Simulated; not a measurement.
# W_Al (+1) in a 72-atom cell of AlN (P6_3mc), part 2 of 2

Wanted: the geometry of W_Al at charge +1 in AlN (P6_3mc), and the states that it brings. We take a cell of 72 host atoms with 1 Al taken out and 1 W put in.

Plane-wave PAW DFT, r2SCAN; relaxation and single points of a defect supercell at fixed charge in a uniform background.

So far: Set-up; Relaxation, r2SCAN.

## Step 3: Levels and charges at this geometry

Level of this step: plane-wave PAW DFT, r2SCAN; single point of a charged defect supercell on the structure relaxed with r2SCAN; PAW set soft_1.

Defect states can disperse in a cell of this size, so the energy is taken again at a 2×2×2 shifted mesh, on the relaxed structure. This run also reports how far each state near the gap is spread, and the spin density at the nuclei.

The sampling is now a 2×2×2 shifted mesh.

Input file qp1_M2.point/input.yaml:

```yaml
crystal:
  checkpoint: "../qp1_M2.relax.run"
  host: checkpoint
total_charge: 1
basis:
  ecutwfc: 500
  xc_grid: 2
hamiltonian:
  xc: r2scan
  pseudopotentials: { kind: paw, paw: { folder: soft_1 } }
kpoints:
  mp_grid: { grid: [2, 2, 2], shift: [0.5, 0.5, 0.5] }
magnetization:
  spin_polarized: true
  initial_magnetization: 2
  spin_locking: { lock_magnetization: hard }
scf:
  occupations: { method: fermi_dirac, width: 0.01 }
  max_iter: 60
output:
  forces: true
  eigenvalues: true
  charged_corrections:
    epsilon: [4.49, 4.49, 4.72]
    static_epsilon: [8.15, 8.15, 9.65]
    defect_position: [0.444444, 0.555556, 0.499602]
  eigenstates: { localisation: true }
  populations: true
  efg: {}
checkpoint:
  read: "../qp1_M2.relax.run"
  write: "../qp1_M2.point.run"
  compress: false
  write_wavefunctions: false
  write_every: 100000
```

The run is started by

```bash
> dft run input.yaml --threads 8 --pin off --max-ram 15073MiB --backend cpu --events-out ev --progress --plain --runs-dir out
```

Numbers of over 12 decimals in the logs are rounded to 6 here.

The program printed:

```text
[...]
crystal.checkpoint: the structure is that of <dir>, a `relax` run, at its step 7: its result, under r2scan at a charge of 1 e; 72 atoms read, 1 with a starting moment; crystal.structure_sha256 for this input is
W: output.efg is read without spin–orbit coupling, which moves field gradients at and beside such atoms by some per cent and up to a factor of two; PAW files take it under magnetization.noncollinear and magnetization.spin_orbit
[...]
Crystal: 72 atoms, lattice volume = 748.907 Å³
Basis set: ecut = 500 eV, 18913 PW (Γ), exchange–correlation on 144×144×150 points (8 copies of the dense FFT grid, shifted against one another)
Bands: 222, of which v1, the nominal top of the filled ones, is band 149 counted from 1 (148 counted from 0)
Symmetry: 1 space group operations
[...]
k-points: 4 of 8 (time reversal used)
[...]
Stability of the state it starts from, as read at its close in the collinear treatment: not read, because the mixer in use, unlike msr1, does not test its closes by its own steps (another_mixer); its run was given moments
Starting moments: Σ|m| = 2 μB on 1 of 72 sites; this step starts from the density that it was given
[...]
SCF iter   9: F=-43287.623466 eV  HF=-43287.623466 eV  |F-HF|=1.86e-9  |Δ(HF+E_count)|=   9.40e-9  Δρ=8.42e-7 (↑7.76e-7 ↓8.42e-7)  dr2=1.30e-8  dr2_τ=1.46e-10  dr2_m=3.20e-10  M=2.000 μB ∫|m|=2.137 μB  ethr=2.10e-11  ⟨swp⟩=3.5  Hψ=4106  notcnv=0
SCF 1 converged in 9 iterations: F = -43287.623466 eV  dr2 = 1.30e-8
[...]
this state was not tested for a lower state beside it, because the mixer in use, unlike msr1, does not test its closes by its own steps (another_mixer; see scf.mixing.algorithm and scf.lower_state_search)
SCF converged after 9 iterations
Magnetization: 2.0000 μB (150.0000 up, 148.0000 down)
Absolute magnetization: 2.1420 μB (∫|ρ↑−ρ↓|, with the PAW one-centre terms)
[...]
Per-site moments (μB) at R_I (Å): [(4.425849578830423e-5, 0.776713), (0.00300178, 0.767604), (-0.000347632, 0.776980), [... 69 left out ...]
Free energy (F): -43287.623466 eV
[...]
Internal energy: -43287.623466 eV  (E = F + TS)
E sigma→0 (E₀):  -43287.623466 eV
Fermi energy:    10.474603 (↑ 10.474603, ↓ 9.227474) eV
[...]
--- Forces (eV/Å), atoms counted from 1 ---
  atom   1  Al     0.02681362    -0.01407239    -0.02208131
  atom   2  Al     0.03588438     0.00442879     0.01855005
  [... 8 atoms left out ...]
  atom  11  N      0.04752052    -0.02862391     0.01526474
  [... 1 atom left out ...]
  atom  13  Al     0.02424916    -0.02176763    -0.01726121
  [... 20 atoms left out ...]
  atom  34  W     -0.10431090     0.05672506    -0.00806016
  atom  35  N      0.06775406    -0.03274656     0.01023768
  atom  36  N     -0.04316654     0.02774594     0.03451848
  atom  37  Al     0.03184123    -0.01874153    -0.02265766
  [... 2 atoms left out ...]
  atom  40  N     -0.04041022     0.01963755    -0.00187807
  atom  41  Al     0.03475373    -0.01661643    -0.03047767
  [... 1 atom left out ...]
  atom  43  N      0.04642929    -0.02889830     0.00773276
  [... 1 atom left out ...]
  atom  45  Al     0.03095726    -0.00986454    -0.01575336
  [... 27 atoms left out ...]
  max |Σ_I F_I| component: 2.28e-2 eV/Å
--- PAW observables at the nuclei: V_zz in 10²¹ V/m², potentials from the cell's mean, atoms counted from 1 ---
  [... 20 lines on atoms farther from the defect left out ...]
  atom  11  N  V_zz =    -0.890334   η = 0.1220   by run symmetry: allowed
            electrostatic potential = -516.460841 V   contact ρ = 1411.710640 e/Å³   contact ρ_s (e/Å³): all electrons +0.014533, valence +0.072031
  [... 2 lines on atoms farther from the defect left out ...]
  atom  13  Al V_zz =    +0.619677   η = 0.7488   by run symmetry: allowed
[...]
atom  34  W  V_zz =    +3.786287   η = 0.4760   by run symmetry: allowed
[...]
atom  35  N  V_zz =    -0.848175   η = 0.0606   by run symmetry: allowed
[...]
atom  36  N  V_zz =    +1.617902   η = 0.0028   by run symmetry: allowed
[...]
atom  37  Al V_zz =    +0.561630   η = 0.6889   by run symmetry: allowed
[...]
atom  40  N  V_zz =    +1.730058   η = 0.0039   by run symmetry: allowed
[...]
atom  41  Al V_zz =    +1.733778   η = 0.7355   by run symmetry: allowed
[...]
atom  43  N  V_zz =    -0.886552   η = 0.1223   by run symmetry: allowed
[...]
atom  45  Al V_zz =    +0.619376   η = 0.7512   by run symmetry: allowed
[...]
F Makov-Payne    = n/a  (the rows are of the electrons' constant alone; dft place-levels tells what screens the charge)
[...]
--- Band table (eV; the first three rows and the last of 8) ---
[...]
[... further k-points left out ...]
--- Löwdin populations: 72 sites ---
  site symbol       q [e]    m [muB]
     0     Al      1.8532     0.0003
     1     Al      1.8737     0.0111
  [... 8 atoms left out ...]
    10      N      5.9154     0.0417
  [... 1 atom left out ...]
    12     Al      1.8720     0.0090
  [... 20 atoms left out ...]
    33      W     12.7484     1.6587
    34      N      5.9123     0.0416
    35      N      6.0428    -0.0023
    36     Al      1.8720     0.0088
  [... 2 atoms left out ...]
    39      N      5.9379     0.0421
    40     Al      1.8720     0.0073
  [... 1 atom left out ...]
    42      N      5.9154     0.0417
  [... 1 atom left out ...]
    44     Al      1.8719     0.0090
  [... 27 atoms left out ...]
  spilling = 0.008067 (of n_electrons = 298.000000)
```

Elapsed: 1.9 min, on 8 threads of Arm Neoverse V1, shared host; peak memory 7.5 GiB.

The column dr2 measures how far the density is from self-consistency, as an energy; F and HF (Harris–Foulkes) agree once it is small.

Under r2SCAN at a 2×2×2 shifted mesh the largest force component on this structure is 0.10 eV/Å, so it isn't at rest in these settings.

From eigenstates.tsv, first k-point; energies on the run's zero. The participation number counts the atoms that a state is spread over, of 72; bands count from 0.

```
spin  band  energy (eV)  occupation  participation  largest share on  share
down   142        6.633        1.00           39.2               N63   0.05
down   143        6.647        1.00           40.3               N39   0.05
down   144        6.795        1.00           41.4               N36   0.05
down   145        6.826        1.00           38.1               N23   0.05
down   146        6.887        1.00           37.4               N56   0.05
down   147        6.983        1.00           41.0               N24   0.04
down   148       11.463        0.00            3.4               W34   0.52
down   149       11.514        0.00            3.4               W34   0.52
down   150       11.760        0.00            4.8               W34   0.43
down   151       11.978        0.00            4.5               W34   0.44
down   152       12.470        0.00            6.9               W34   0.35
  up   144        6.772        1.00           42.0               N36   0.04
  up   145        6.821        1.00           37.6               N23   0.05
  up   146        6.877        1.00           37.2               N56   0.05
  up   147        6.972        1.00           40.2               N24   0.04
  up   148        9.582        1.00            2.9               W34   0.57
  up   149        9.636        1.00            3.0               W34   0.56
  up   150       11.313        0.00            5.3               W34   0.40
  up   151       11.498        0.00            4.8               W34   0.43
  up   152       12.130        0.00            5.7               W34   0.39
  up   153       13.208        0.00           61.9                N3   0.03
  up   154       13.243        0.00           66.1               W34   0.02
```

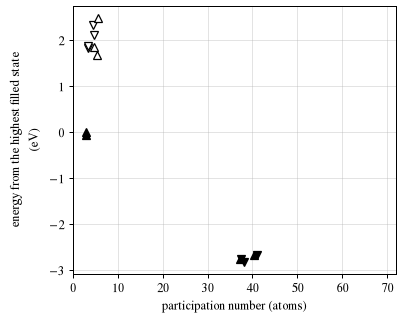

States next to the filling edge at the first k-point: energy against spread. Filled marks are occupied, open marks empty; triangles up and down are the spins.

Under r2SCAN at the first k-point of a 2×2×2 shifted mesh, the highest filled state is spin up, spread over 3 of 72 atoms, and the lowest empty one, 1.68 eV above it, is spin up, spread over 5 of 72 atoms.

Löwdin populations of the atoms near the centre, and their excess over far atoms of the same element, which can also hold differences between inequivalent host sites (the log counts sites from 0):

```
atom  distance from the centre (Å)  electrons  excess
 W34                          0.17     12.748       -
 N40                          1.90      5.938  -0.127
 N43                          2.01      5.915  -0.149
 N11                          2.02      5.915  -0.149
 N35                          2.02      5.912  -0.152
 N36                          2.98      6.043  -0.022
Al45                          3.09      1.872   0.017
Al13                          3.09      1.872   0.017
```

The largest moments in the atoms' spheres: W34 0.76, N40 0.04, N35 0.04, N43 0.04, N11 0.04, Al33 0.00 μB.

Isotropic hyperfine couplings from the contact spin densities (Fermi contact term with core polarisation, no dipolar part), the largest:

```
atom  isotope  distance from the centre (Å)  contact spin density (e/Å³)  A (MHz)
 W34     183W                          0.17                        -6.45    -90.0
Al33     27Al                          3.14                        0.217     18.8
 Al9     27Al                          3.14                        0.213     18.4
Al41     27Al                          3.13                        0.213     18.4
Al26     27Al                          3.16                        0.150     13.0
Al58     27Al                          3.16                        0.150     12.9
Al66     27Al                          3.15                        0.149     12.8
 Al2     27Al                          3.16                        0.149     12.8
Al10     27Al                          3.16                        0.149     12.8
Al42     27Al                          3.15                        0.148     12.8
```

From the caveats of place-levels on the r2SCAN run of this state at a 2×2×2 shifted mesh, each cut to its opening words:

- charge +1 (2 μB): its displacements don't fall off away from the defect: farther atoms stand 0.01 Å off the host's places
- charge +1 (2 μB): flagged: stability check not made

## Step 4: Summary of results

```
charge                                                                 : +1
total moment                                                           : 2.00 μB, locked in the input
energy gained in the first finished relaxation of this state as set up : 2.97 eV, from the randomly displaced start
largest displacement from the ideal sites                              : 0.17 Å
neighbours of W34                                                      : N 1.97, N 1.97, N 1.97, N 2.07, N 2.82, Al 3.00, Al 3.00, Al 3.00 Å
correction by place-levels, image charge and alignment (r2SCAN)        : 0.58 eV
move of W34 off its site                                               : 0.17 Å
highest filled state at the first k-point                              : spin up, spread over 3 of 72 atoms
lowest empty state at the first k-point                                : 1.68 eV above it, spin up, spread over 5 of 72 atoms
largest contact hyperfine coupling                                     : -90 MHz (183W, W34)
```

At charge +1 the cell relaxes by 2.97 eV from its start (a figure that depends in part on that start) in its first finished relaxation; after the last one (r2SCAN) atoms stand up to 0.17 Å from the ideal sites; at the first k-point the highest filled state is spread over 3 of 72 atoms and the lowest empty one lies 1.68 eV above it. place-levels (r2SCAN) holds charge +1 at 2 μB (lowest) and 0 μB (0.78 eV over the lowest), and puts (+2/+1) at 1.75 eV and (+1/0) at 3.50 eV above the valence top, with a gap of 4.88 eV. The energy fell by 2.971 eV from the randomly displaced start; against the sites as typed, W34 ends farthest off, by 0.17 Å, once the mean shift is taken out. Against a neutral run at the same places, place-levels reads the difference in charge as narrow (1.14 Å where it is widest against the cell, wide from 1.40 Å); the carrier so read can be that of either run. Keep in mind: r2SCAN makes the gap too small and tends to spread out bound carriers; spin–orbit coupling, which can matter with heavy atoms, is left out; force components of up to 0.10 eV/Å remain in a run at the final settings.

[Logs are printed without paths, hosts, clocks, repeated set-up lines and the standing remarks that a program may print on its own settings, such as how far it seeks lower states.]

[Hosts, paths, dates, database ids (printed as entryN), source tags and the programs' standing remarks are cut or masked in the printed files.]

[A defect's name tells the site on which it was built; relaxed atoms can leave that site.]

[For some hosts the program warned that the k-mesh of the response run may be too coarse for force constants and the static dielectric constant; such warnings are not shown here.]
